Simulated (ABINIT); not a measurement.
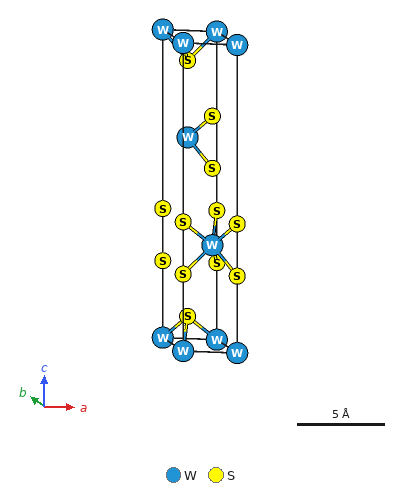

**Figure 1.** The structure (ball-and-stick view of the cell 3 times as large as that of the calculation, set on its symmetry axes, seen slightly off an axis). An atom can appear more than once, as a periodic image.

WS2: G0W0 calculation (part 1 of 3)

The run: G0W0 calculation of WS2 (3 atoms in the cell). Method and program: Kohn-Sham DFT of a periodic cell, LDA, PseudoDojo NC SR LDA v0.4.1 standard, G0W0, no spin polarisation (ABINIT 10.8.3).

The structure derives from an entry of the Crystallography Open Database.

Input file:
```
# Datasets
ndtset 4

# Pseudopotentials
pp_dirpath "./"
pseudos "W.upf, S.upf"

# Structure
acell 3*1.0
rprim
     2.9838775508     1.7227425073    11.6470120147
    -2.9838775508     1.7227425073    11.6470120147
     0.0000000000    -3.4454850143    11.6470120147
ntypat 2
znucl 74 16
natom 3
typat 1 2 2
xred
            0.0            0.0            0.0
   0.5810000000   0.5810000000   0.5810000000
   0.7503000000   0.7503000000   0.7503000000

# Plane-wave basis
ecut 35.0

# k points
kptopt 1
ngkpt 4 4 4
nshiftk 1
shiftk 0.0 0.0 0.0
istwfk *1

# Exchange and correlation
ixc 7

# Bands and occupations
occopt 1

# SCF cycle
nstep 80
diemac 6.0

# Output
iomode 3
prteig 0
prtebands 0

# Dataset 1: ground state
nband1 13
tolvrs1 1.0e-12
prtden1 1
prtwf1 0

# Dataset 2: empty bands at fixed density
iscf2 -2
getden2 1
nband2 136
nbdbuf2 12
tolwfr2 1.0e-12
nstep2 120
prtden2 0

# Dataset 3: screening
optdriver3 3
getwfk3 2
nband3 124
ecuteps3 8.0
ecutwfn3 21.0
inclvkb3 2
ppmodel3 4
nfreqim3 0

# Dataset 4: self-energy
optdriver4 4
getwfk4 2
nband4 124
ecuteps4 8.0
ecutsigx4 35.0
ecutwfn4 35.0
symsigma4 1
getscr4 3
getden4 1
ppmodel4 4
gw_qprange4 0
```

Command:
```bash
mpirun --bind-to none -np 4 abinit run.abi > log 2>&1
```

What the program printed:
```
.Version 10.8.3 of ABINIT
 DATASET    1 : space group R3 m (#160); Bravais hR (rhombohedral)
================================================================================
 Values of the parameters that define the memory need for DATASET  1.
     intxc =       0    ionmov =       0      iscf =       7    lmnmax =       8
     lnmax =       8     mgfft =      72  mpssoang =       4    mqgrid =    3001
     natom =       3  nloc_mem =       1    nspden =       1   nspinor =       1
    nsppol =       1      nsym =       6    n1xccc =    2501    ntypat =       2
    occopt =       1   xclevel =       1
       mpw =        3580          nfft =      373248          nkpt =          13
================================================================================
================================================================================

 DATASET    2 : space group R3 m (#160); Bravais hR (rhombohedral)
================================================================================
 Values of the parameters that define the memory need for DATASET  2.
     intxc =       0    ionmov =       0      iscf =      -2    lmnmax =       8
     lnmax =       8     mgfft =      72  mpssoang =       4    mqgrid =    3001
     natom =       3  nloc_mem =       1    nspden =       1   nspinor =       1
    nsppol =       1      nsym =       6    n1xccc =    2501    ntypat =       2
    occopt =       1   xclevel =       1
       mpw =        3580          nfft =      373248          nkpt =          13
================================================================================
================================================================================

 DATASET    3 : space group R3 m (#160); Bravais hR (rhombohedral)
================================================================================
 Values of the parameters that define the memory need for DATASET  3.
     intxc =       0    ionmov =       0      iscf =       7    lmnmax =       8
     lnmax =       8     mgfft =      54  mpssoang =       4    mqgrid =    3001
     natom =       3  nloc_mem =       1    nspden =       1   nspinor =       1
    nsppol =       1      nsym =       6    n1xccc =    2501    ntypat =       2
    occopt =       1   xclevel =       1
       mpw =        1669          nfft =      157464          nkpt =          13
================================================================================
================================================================================

 DATASET    4 : space group R3 m (#160); Bravais hR (rhombohedral)
================================================================================
 Values of the parameters that define the memory need for DATASET  4.
     intxc =       0    ionmov =       0      iscf =       7    lmnmax =       8
     lnmax =       8     mgfft =      72  mpssoang =       4    mqgrid =    3001
     natom =       3  nloc_mem =       1    nspden =       1   nspinor =       1
    nsppol =       1      nsym =       6    n1xccc =    2501    ntypat =       2
    occopt =       1   xclevel =       1
       mpw =        3580          nfft =      373248          nkpt =          13
================================================================================
================================================================================

--------------------------------------------------------------------------------
------------- Echo of variables that govern the present computation ------------
--------------------------------------------------------------------------------
 -outvars: echo values of preprocessed input variables --------
            acell      1.0000000000E+00  1.0000000000E+00  1.0000000000E+00 Bohr
              amu      1.83850000E+02  3.20660000E+01
           diemac      6.00000000E+00
             ecut1     3.50000000E+01 Hartree
             ecut2     3.50000000E+01 Hartree
             ecut3     2.10000000E+01 Hartree
             ecut4     3.50000000E+01 Hartree
          ecuteps1     0.00000000E+00 Hartree
          ecuteps2     0.00000000E+00 Hartree
          ecuteps3     8.00000000E+00 Hartree
          ecuteps4     8.00000000E+00 Hartree
         ecutsigx1     0.00000000E+00 Hartree
         ecutsigx2     0.00000000E+00 Hartree
         ecutsigx3     0.00000000E+00 Hartree
         ecutsigx4     3.50000000E+01 Hartree
          ecutwfn1     0.00000000E+00 Hartree
          ecutwfn2     0.00000000E+00 Hartree
          ecutwfn3     2.10000000E+01 Hartree
          ecutwfn4     3.50000000E+01 Hartree
           getden1          0
           getden2          1
           getden3          0
           getden4          1
           getscr1          0
           getscr2          0
           getscr3          0
           getscr4          3
           getwfk1          0
           getwfk2          0
           getwfk3          2
           getwfk4          2
             iscf1          7
             iscf2         -2
             iscf3          7
             iscf4          7
              ixc           7
           jdtset        1    2    3    4
         kptrlatt        4    0    0      0    4    0      0    0    4
          kptrlen      2.38710204E+01
            natom           3
            nband1         13
            nband2        136
            nband3        124
            nband4        124
           nbdbuf1          0
           nbdbuf2         12
           nbdbuf3          0
           nbdbuf4          0
           ndtset           4
          nfreqim1         -1
          nfreqim2         -1
          nfreqim3          0
          nfreqim4         -1
            ngfft1         72      72      72
            ngfft2         72      72      72
            ngfft3         54      54      54
            ngfft4         72      72      72
             nkpt          13
           npweps1          0
           npweps2          0
           npweps3        399
           npweps4        399
          npwsigx1          0
          npwsigx2          0
          npwsigx3          0
          npwsigx4       3511
            nstep1         80
            nstep2        120
            nstep3         80
            nstep4         80
             nsym           6
           ntypat           2
        optdriver1          0
        optdriver2          0
        optdriver3          3
        optdriver4          4
          ppmodel1          1
          ppmodel2          1
          ppmodel3          4
          ppmodel4          4
           prtden1          1
           prtden2          0
           prtden3          1
           prtden4          1
        prtebands           0
           prteig           0
            prtwf1          0
            prtwf2          1
            prtwf3          1
            prtwf4          1
            rprim      2.9838775508E+00  1.7227425073E+00  1.1647012015E+01
                      -2.9838775508E+00  1.7227425073E+00  1.1647012015E+01
                       0.0000000000E+00 -3.4454850143E+00  1.1647012015E+01
          spgroup         160
           tolvrs1     1.00000000E-12
           tolvrs2     0.00000000E+00
           tolvrs3     0.00000000E+00
           tolvrs4     0.00000000E+00
           tolwfr1     0.00000000E+00
           tolwfr2     1.00000000E-12
           tolwfr3     0.00000000E+00
           tolwfr4     0.00000000E+00
            typat      1  2  2
           xangst      0.0000000000E+00  0.0000000000E+00  0.0000000000E+00
                      -2.0166039631E-18  9.2235842316E-11  1.0742689993E+01
                      -9.6773893113E-17  1.1911257354E-10  1.3873046990E+01
            xcart      0.0000000000E+00  0.0000000000E+00  0.0000000000E+00
                      -3.8108291946E-18  1.7430048097E-10  2.0300741942E+01
                      -1.8287615412E-16  2.2509014214E-10  2.6216259344E+01
             xred      0.0000000000E+00  0.0000000000E+00  0.0000000000E+00
                       5.8100000000E-01  5.8100000000E-01  5.8100000000E-01
                       7.5030000000E-01  7.5030000000E-01  7.5030000000E-01
            znucl       74.00000   16.00000

================================================================================

 chkinp: Checking input parameters for consistency, jdtset=   1.

 chkinp: Checking input parameters for consistency, jdtset=   2.

 chkinp: Checking input parameters for consistency, jdtset=   3.

 chkinp: Checking input parameters for consistency, jdtset=   4.

================================================================================
== DATASET  1 ==================================================================

--- !DatasetInfo
iteration_state: {dtset: 1, }
dimensions: {natom: 3, nkpt: 13, mband: 13, nsppol: 1, nspinor: 1, nspden: 1, mpw: 3580, }
cutoff_energies: {ecut:  35.0, pawecutdg:  -1.0, }
electrons: {nelect:   2.60000000E+01, charge:   0.00000000E+00, occopt:   1.00000000E+00, tsmear:   1.00000000E-02, }
meta: {optdriver: 0, ionmov: 0, optcell: 0, iscf: 7, paral_kgb: 0, }
...

 Exchange-correlation functional for the present dataset will be:
  LDA: Perdew-Wang 92 LSD fit to Ceperley-Alder data - ixc=7
  J.P.Perdew and Y.Wang, PRB 45, 13244 (1992)

 Real(R)+Recip(G) space primitive vectors, cartesian coordinates (Bohr,Bohr^-1):
 R(1)=  2.9838776  1.7227425 11.6470120  G(1)=  0.1675672  0.0967450  0.0286196
 R(2)= -2.9838776  1.7227425 11.6470120  G(2)= -0.1675672  0.0967450  0.0286196
 R(3)=  0.0000000 -3.4454850 11.6470120  G(3)=  0.0000000 -0.1934899  0.0286196
 Unit cell volume ucvol=  3.5922549E+02 bohr^3
 Angles (23,13,12)=  2.84426739E+01  2.84426739E+01  2.84426739E+01 degrees

 getcut: wavevector=  0.0000  0.0000  0.0000  ngfft=  72  72  72
         ecut(hartree)=     35.000   => boxcut(ratio)=   2.22649

 getcut : COMMENT -
  Note that boxcut > 2.2 ; recall that boxcut=Gcut(box)/Gcut(sphere) = 2
  is sufficient for exact treatment of convolution.
  Such a large boxcut is a waste : you could raise ecut
  e.g. ecut=   43.376189 Hartrees makes boxcut=2

--- Pseudopotential description ------------------------------------------------
- pspini: atom type   1  psp file is ./W.upf
  74.00000  14.00000  180309                  znucl, zion, pspdat
12 -1012 3 -1 1380                            pspcod,pspxc,lmax,lloc,mmax
     nproj     2     2     2     2

- pspini: atom type   2  psp file is ./S.upf
  16.00000   6.00000  180309                  znucl, zion, pspdat
12 -1012 2 -1 1132                            pspcod,pspxc,lmax,lloc,mmax
     nproj     2     2     2     0

   7.42794390E+02                                ecore*ucvol(ha*bohr**3)
--------------------------------------------------------------------------------

================================================================================

--- !BeginCycle
iteration_state: {dtset: 1, }
solver: {iscf: 7, nstep: 80, nline: 4, wfoptalg: 0, }
tolerances: {tolvrs: 1.00E-12, }
...

     iter   Etot(hartree)      deltaE(h)  residm     vres2
 ETOT  1  -98.011992952087    -9.801E+01 8.647E-02 7.065E+02
 ETOT  2  -97.993735447861     1.826E-02 1.107E-03 8.467E+03
 ETOT  3  -98.138448313858    -1.447E-01 1.286E-03 2.243E+02
 ETOT  4  -98.144028186467    -5.580E-03 5.797E-05 4.377E+01
 ETOT  5  -98.144569262692    -5.411E-04 1.383E-05 2.271E+00
 ETOT  6  -98.144595854598    -2.659E-05 5.518E-07 4.403E-01
 ETOT  7  -98.144602841636    -6.987E-06 1.168E-07 8.257E-03
 ETOT  8  -98.144602982891    -1.413E-07 1.470E-08 7.195E-04
 ETOT  9  -98.144602993529    -1.064E-08 2.055E-09 2.963E-05
 ETOT 10  -98.144602994491    -9.614E-10 2.482E-10 7.329E-07
 ETOT 11  -98.144602994533    -4.233E-11 3.656E-11 4.237E-07
 ETOT 12  -98.144602994549    -1.627E-11 6.455E-12 1.347E-08
 ETOT 13  -98.144602994548     1.066E-12 1.044E-12 2.935E-09
 ETOT 14  -98.144602994548    -2.700E-13 1.294E-13 2.742E-10
 ETOT 15  -98.144602994547     9.379E-13 2.139E-14 4.033E-11
 ETOT 16  -98.144602994549    -1.904E-12 3.274E-15 5.809E-13

 At SCF step   16       vres2   =  5.81E-13 < tolvrs=  1.00E-12 =>converged.
```

Cost: the ABINIT run behind this (3 atoms in its input) took 6.4 min of wall time on 4 MPI ranks of Intel Xeon 6975P-C (Granite Rapids). The host was shared, so the time is rough.
